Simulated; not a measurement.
Pt: single-point calculation

System: Pt (1 atom in the cell).
Method: DFT PBEsol, scalar-relativistic, plane waves, PAW, PAW set soft_1, no spin polarisation.

The structure derives from an entry of the Crystallography Open Database. Figures and captions count atoms from 1; the log counts them from 0 in places.

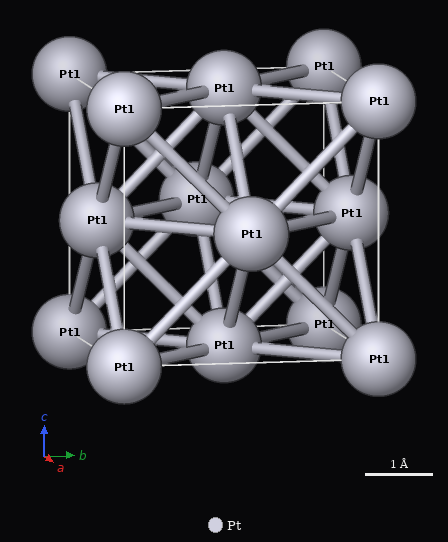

The structure (ball-and-stick view of the cell 4 times as large as that of the calculation, set on its symmetry axes, seen slightly off an axis; atoms are numbered from 1 in the order of the input). An atom can appear more than once, as a periodic image.

**Results in brief**

| quantity | value |
| --- | --- |
| outcome | converged |
| space group (tolerance 0.01 Å) | Fm-3m (225) |
| electrons treated | 18 |
| free energy | −12385.3784 eV |
| Fermi energy | 23.304 eV |
| gap on the k-point mesh | none (metallic) |
| pressure | −0.11 GPa |
| largest force (length of the vector) | under 0.001 eV/Å |
| hardware | 2 threads of Arm Neoverse N1, 98 GiB of memory available, shared host |
| wall time | 0.8 s (CPU time 1.1 s) |
| peak memory | 0.25 GiB |

**Remarks**

Warnings of the run: the PAW datasets were made with another functional. Spin–orbit coupling is left out, which matters for Pt.

**Input**
```yaml
crystal:
  lattice:
    - [0.0, 1.9579, 1.9579]
    - [1.9579, 0.0, 1.9579]
    - [1.9579, 1.9579, 0.0]
  atoms:
    - { symbol: Pt, position: [0.0, 0.0, 0.0] }
basis:
  ecutwfc: 420
kpoints:
  mp_grid: { grid: [8, 8, 8] }
hamiltonian:
  xc: pbesol
  pseudopotentials: { kind: paw, paw: { folder: soft_1 } }
scf:
  occupations: { method: gaussian, width: 0.1 }
output:
  forces: true
  stress: true
  eigenvalues: true
```

Launch command:
```bash
dft run input.yaml --threads 2 --pin off --max-ram 4096MiB --backend cpu --events-out ev --progress --plain --runs-dir out
```

**The program's output**
```
Warning: [file] the record states the generating functional pbe (its physics header spells it `PBE`), which answers neither for hamiltonian.xc's functional nor for the pbesol family's — results may be inconsistent (PPs are generated against a specific XC)
Engine: dft, aarch64-unknown-linux-gnu
Pseudopotentials: kind: paw
Pseudopotential: Pt, paw, valence charge 18, recommended cutoff 420 eV (normal), [file]
Functional definition: PBEsol
  exchange = pbesol_x
  correlation = pbesol_c
Crystal: 1 atoms, lattice volume = 15.011 Å³
Basis set: ecut = 420 eV, 283 PW (Γ), exchange–correlation on 40×40×40 points (8 copies of the dense FFT grid, shifted against one another)
Bands: 13, of which v1, the nominal top of the filled ones, is band 9 counted from 1 (8 counted from 0)
Symmetry: 48 space group operations
Space group: Fm-3m (ITA 225), of the structure as read, at distance tolerance 2.5e-5 Å
k-points: 29 of 512
Non-local potential: Pt, projectors of the file, l = 0: 3, l = 1: 2, l = 2: 2, l = 3: 1
PAW form: soft (Blöchl's): semilocal exchange-correlation on the pseudo side does not see the compensation charge
PAW frozen core: Pt, regenerated for the run's functional, and the local potential with it (the file was generated under x = pbe(κ = 0.804, μ = 0.2195149727645171), c = pbe(β = 0.06672455060314922))
PAW one-centre angular grid: Pt, 590 points (default); XC on 64 Gauss nodes
Initial density: superposition of atomic densities (chi_scale 0.1, normalization cell)
Initial wavefunctions: pseudopotential atomic-orbital guess
Functional: x = pbesol(κ = 0.804, μ = 0.12345679012345678), c = pbesol(β = 0.046)
SCF iter   1: F=—  HF=-12385.810582 eV  |F-HF|=—  |Δ(HF+E_count)|=         —  Δρ=9.41e-2  dr2=1.26e0  ethr=3.10e-3  ⟨swp⟩=5.0  Hψ=1909  notcnv=0
preconditioner: auto → none  [metal: Δε(μ)=0.055 eV  Ē_g=13.964 eV  σ=0.100 eV  W_gap=0.30  n_scr=8 (ndim 8)  ℏωp=30.3 eV  f_vac=0.000  D(μ)=1.47/eV (n_scr^D=14)  sad-step TF]
SCF iter   2: F=—  HF=-12385.457794 eV  |F-HF|=—  |Δ(HF+E_count)|=   3.53e-1  Δρ=4.40e-2  dr2=2.60e-1  ethr=3.10e-3  ⟨swp⟩=2.4  Hψ=758  notcnv=0  defer=4
SCF iter   3: F=—  HF=-12385.377377 eV  |F-HF|=—  |Δ(HF+E_count)|=   8.04e-2  Δρ=4.87e-3  dr2=1.29e-3  ethr=1.44e-3  ⟨swp⟩=2.1  Hψ=615  notcnv=0  defer=4
SCF iter   4: F=—  HF=-12385.378389 eV  |F-HF|=—  |Δ(HF+E_count)|=   1.01e-3  Δρ=1.58e-4  dr2=1.53e-6  ethr=7.17e-6  ⟨swp⟩=1.9  Hψ=613  notcnv=0  defer=4
SCF iter   5: F=—  HF=-12385.378394 eV  |F-HF|=—  |Δ(HF+E_count)|=   4.79e-6  Δρ=4.17e-5  dr2=2.19e-7  ethr=5.56e-10  ⟨swp⟩=6.7  Hψ=1900  notcnv=0
SCF iter   6: F=-12385.378394 eV  HF=-12385.378394 eV  |F-HF|=2.23e-9  |Δ(HF+E_count)|=   6.16e-8  Δρ=4.42e-6  dr2=2.74e-9  ethr=5.56e-10  ⟨swp⟩=4.7  Hψ=1494  notcnv=0
SCF 1 converged in 6 iterations: F = -12385.378394 eV  dr2 = 2.74e-9
  greatest PAW one-centre occupation: 1.000 electrons in one spin orbital (limit 2), on the Pt atom at site 0 (counted from 0), in its partial waves of l = 0
SCF converged after 6 iterations
Free energy (F): -12385.378394 eV
Harris-Foulkes:  -12385.378394 eV  (|F-HF|=2.23e-9)
Internal energy: -12385.369639 eV  (E = F + TS)
E sigma→0 (E₀):  -12385.374016 eV
Entropy (-TS):   -0.008754 eV (-8.754 meV/atom)
Fermi energy:    23.304380 eV
--- Per-component energies (eV) ---
  E_band       = -130.445216
  E_kinetic    = 596.637371
  E_local      = -1419.005144  (includes V_loc(G=0)·N_el)
  E_nonlocal   = 207.028641
  E_hartree    = 537.930050
  E_xc         = -231.137004
  E_vxc        = -271.071758  (∫ρ·V_xc dr)
  E_paw        = -9345.791670  (= ΣΔE_a)
  E_vpaw       = -319.897990  (= ΣTr[D̂ρ^β])
  E_aug_tail   = 0.001103  (compensation charges beyond the density's cutoff)
  E_ewald      = -2731.320018
  E_core_change = 0.287031  (= ΣΔE_core)
  E_smearing   = -0.008754  (= −TS)
  E_closure    = 0.000000  (closes the sum)
  Σ components = -12385.378394   (vs F -12385.378394, Δ=0.00e0)
--- Forces (eV/Å), atoms counted from 1 ---
  atom   1  Pt    -0.00000000     0.00000000    -0.00000000
  max |Σ_I F_I| component: 3.08e-33 eV/Å
--- Stress (GPa, compression-positive) ---
       -0.113755       0.000000       0.000000
       -0.000000      -0.113755      -0.000000
        0.000000       0.000000      -0.113755
  P = ⅓ Tr σ = -0.1138 GPa (-1.138 kbar)
--- Band table (eV; the first three rows and the last of 29) ---
  k-point 0: bands = ["-75.3337", "-29.1987", "-29.1987", "-29.1987", "13.0055", "19.4965", "19.4965", "19.4965", "21.6918", "21.6918", "37.9361", "42.8865", "42.8865"]
  k-point 1: bands = ["-75.3288", "-29.2710", "-29.2091", "-29.2091", "13.6216", "19.2514", "19.7187", "19.7187", "21.5894", "21.5894", "38.8268", "40.4327", "43.8194"]
  k-point 2: bands = ["-75.3168", "-29.4430", "-29.2340", "-29.2340", "15.0668", "19.1402", "19.8771", "19.8771", "21.8688", "21.8688", "36.6281", "39.6785", "45.9236"]
  k-point 28: bands = ["-75.2886", "-29.5194", "-29.5194", "-29.3843", "17.6056", "18.7221", "18.7221", "21.3085", "23.8388", "30.4501", "31.6143", "31.6143", "35.4017"]
```
